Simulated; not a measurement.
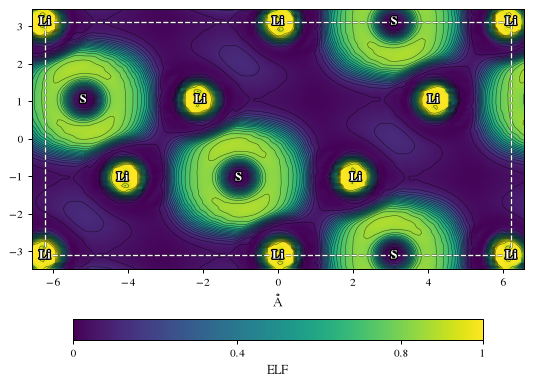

Figure. Li₂S. ELF on the (110) plane of the conventional cell.

Space group R-3m; not relaxed (largest force 0.3 eV/Å); computed pressure about 4 GPa in this cell.

Level of theory: DFT PBE, scalar-relativistic, plane waves, PAW.

In a PAW calculation such maps are meaningful between the atoms, not at the nuclei.

Input file:

```
crystal:
  lattice:
    - [0.6956757457, 3.240830913, 3.240830913]
    - [3.240830913, 0.6956757457, 3.240830913]
    - [3.240830913, 3.240830913, 0.6956757457]
  atoms:
    - { symbol: Li, position: [0.25, 0.25, 0.25] }
    - { symbol: Li, position: [0.75, 0.75, 0.75] }
    - { symbol: S, position: [0.0, 0.0, 0.0] }
basis:
  ecutwfc: 420
kpoints:
  mp_grid: { grid: [8, 8, 8] }
hamiltonian:
  xc: pbe
scf:
  occupations: { method: gaussian, width: 0.05 }
output:
  forces: true
  stress: true
  eigenvalues: true
  write_density: true
  write_potential: true
  elf: true
  volumetric_format: npy
```

Command:

```sh
dft run input.yaml --threads 1 --pin off --max-ram 2560MiB --backend cpu --events-out ev --progress --plain --runs-dir out
```

Below, planes, directions and counts refer to the conventional cell (a = 3.60 Å, b = 3.60 Å, c = 12.43 Å, α = 90.00°, β = 90.00°, γ = 120.00°).

Question: Describe what can be read from this map.

Answer: The section cuts through Li and S sites. Li–S (2.32 Å): the ELF peaks at about 0.90 in the valence shell of S, 0.9 Å from its nucleus, and falls to about 0.05 next to Li; a closed-shell, largely ionic contact. The features right at Li lie inside the PAW spheres, where the map follows smoothed inner orbitals and isn't to be read closely.

Run time: the PBE single point behind this (3 atoms in its input) took 2.7 s of wall time on one thread of Arm Neoverse V1, with a peak memory of 0.32 GiB. The host was shared, and the program was a development build.
